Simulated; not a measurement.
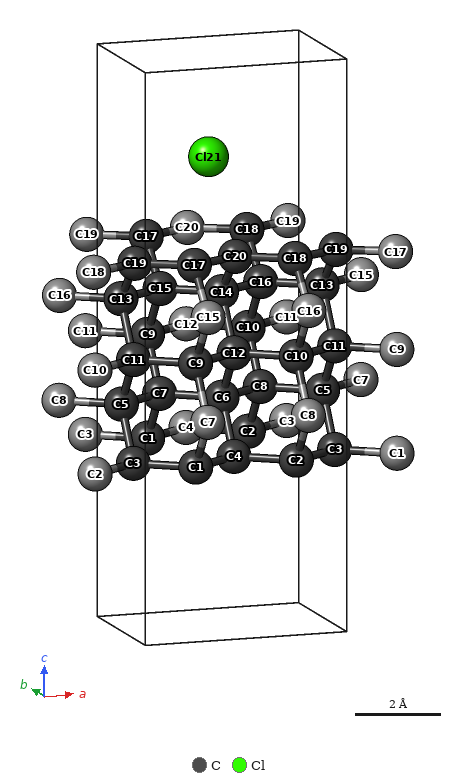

The structure as given in the input (ball-and-stick view of the cell of the calculation, with the vacuum cut short, seen slightly off an axis; neighbours outside the cell are drawn fainter; atoms are numbered from 1 in the order of the input).

**Single-point calculation of C$_{20}$Cl (part 1 of 3)**

The run: single-point calculation of C$_{20}$Cl (slab, 21 atoms in the cell). Method and program: DFT, PBE, plane waves, PAW, PAW set soft_1, spin-polarised.

The structure derives from an entry of the Crystallography Open Database. Figures and captions count atoms from 1; the log counts them from 0 in places.

## Input
```yaml
crystal:
  lattice:
    - [5.0509324483, 0.0, 0.0]
    - [0.0, 3.5715485855, 0.0]
    - [0.0, 0.0, 20.3790411838]
  atoms:
    - { symbol: C, position: [0.25, 0.0, 0.1962800882] }
    - { symbol: C, position: [0.75, 0.0, 0.1962800882] }
    - { symbol: C, position: [0.0, 0.25, 0.1962800882] }
    - { symbol: C, position: [0.5, 0.25, 0.1962800882] }
    - { symbol: C, position: [0.0, 0.5, 0.2582424298] }
    - { symbol: C, position: [0.5, 0.5, 0.2582424298] }
    - { symbol: C, position: [0.25, 0.75, 0.2582424298] }
    - { symbol: C, position: [0.75, 0.75, 0.2582424298] }
    - { symbol: C, position: [0.25, 0.0024640196, 0.3199149154] }
    - { symbol: C, position: [0.75, 0.0024640196, 0.3199149154] }
    - { symbol: C, position: [0.0, 0.2475359804, 0.3199149154] }
    - { symbol: C, position: [0.5, 0.2475359804, 0.3199149154] }
    - { symbol: C, position: [0.0, 0.5097084332, 0.3835991953] }
    - { symbol: C, position: [0.5, 0.5097084332, 0.3835991953] }
    - { symbol: C, position: [0.25, 0.7402915668, 0.3835991953] }
    - { symbol: C, position: [0.75, 0.7402915668, 0.3835991953] }
    - { symbol: C, position: [0.25, 0.029493191, 0.4356947466] }
    - { symbol: C, position: [0.75, 0.029493191, 0.4356947466] }
    - { symbol: C, position: [0.0, 0.220506809, 0.4356947466] }
    - { symbol: C, position: [0.5, 0.220506809, 0.4356947466] }
    - { symbol: Cl, position: [0.5, 0.779493191, 0.5352208742], spin: 1.0 }
kpoints:
  mp_grid: { grid: [5, 8, 1] }
hamiltonian:
  xc: pbe
  pseudopotentials: { kind: paw, paw: { folder: soft_1 } }
scf:
  occupations: { method: cold, width: 0.01 }
output:
  forces: true
  eigenvalues: true
magnetization:
  spin_polarized: true
efield:
  axis: 3
  dipole_correction: true
  ramp_width: 0.04
```

Launched with:
```bash
dft run input.yaml --threads 2 --pin off --max-ram 6144MiB --backend cpu --events-out ev --progress --plain --runs-dir out
```

## Log
```
Engine: dft, x86_64-unknown-linux-gnu
Pseudopotentials: kind: paw
Pseudopotential: C, paw, valence charge 4, recommended cutoff 420 eV (normal), [file]
Pseudopotential: Cl, paw, valence charge 7, recommended cutoff 420 eV (normal), [file]
Functional definition: PBE
  parameter kappa = 0.804
  parameter beta = 0.06672455060314922
  exchange = pbe_x(kappa = kappa, mu = beta*pi^2/3)
  correlation = pbe_c(beta = beta)
Crystal: 21 atoms, lattice volume = 367.631 Å³
Basis set: ecut = 420 eV, 7175 PW (Γ), exchange–correlation on 72×48×288 points (8 copies of the dense FFT grid, shifted against one another)
Bands: 65, of which v1, the nominal top of the filled ones, is band 44 counted from 1 (43 counted from 0)
Symmetry: 2 space group operations
k-points: 15 of 40 (time reversal used)
Non-local potential: C, projectors of the file, l = 0: 2, l = 1: 2, l = 2: 1
Non-local potential: Cl, projectors of the file, l = 0: 2, l = 1: 2, l = 2: 1
PAW form: soft (Blöchl's): semilocal exchange-correlation on the pseudo side does not see the compensation charge
PAW one-centre angular grid: C, 110 points (default); XC on 64 Gauss nodes
PAW one-centre angular grid: Cl, 110 points (default); XC on 64 Gauss nodes
Initial density: superposition of atomic densities (neutral atoms: chi_scale 0, normalization atom)
Starting moments: Σ|m| = 1 μB on 1 of 21 sites
Initial wavefunctions: pseudopotential atomic-orbital guess
Functional: x = pbe(κ = 0.804, μ = 0.2195149727645171), c = pbe(β = 0.06672455060314922)
```

Timing: the run behind this (21 atoms in its input) took 92 s of wall time on 2 threads of Intel Xeon Platinum 8259CL (Skylake/Cascade Lake), with a peak memory of 0.95 GiB. The host was shared with other jobs. The program was a development build.
